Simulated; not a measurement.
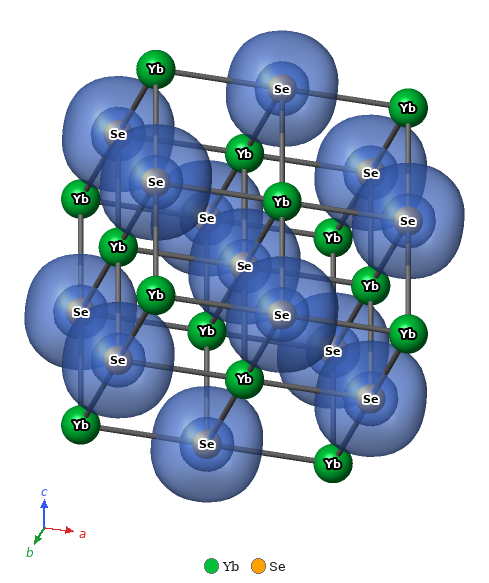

YbSe. Isosurface of the ELF at 0.7 (blue), seen at an oblique angle. Core shells and regions of very low density are left out. Sticks mark near contacts.

Space group Fm-3m; computed pressure about −4 GPa in this cell; no Hubbard U on the f states and no spin–orbit coupling.

All numbers below come from Kohn-Sham DFT of a periodic cell, PBEsol, built-in PAW.

In a PAW calculation such maps are meaningful between the atoms, not at the nuclei.

Identify the bonds, lone pairs and shells in this picture.

The surface consists of four regions wrapped around Se (the valence shell of each), counted in one cell of 8 atoms. Any copies at cell faces, edges or corners count once. Profiles from the grid: Yb–Se (2.93 Å): the ELF is about 0.25 at the midpoint and 0.10 at its lowest between the atoms; no localised pair shows between them.

Does the calculation give a band gap?

It is metallic or semimetallic at this level of theory: no gap opens; semilocal functionals without U, or without the true magnetic order, often close the gap of such compounds.

Cost: the PBEsol single point behind this (2 atoms in its input) needed 1.7 s on 2 threads of Arm Neoverse V2, with a peak memory of 0.35 GiB. Launch command: `dft run input.yaml --threads 2 --pin off --max-ram 5632MiB --backend cpu --events-out ev --progress --plain --runs-dir out`. The host was shared, and the program was a development build.
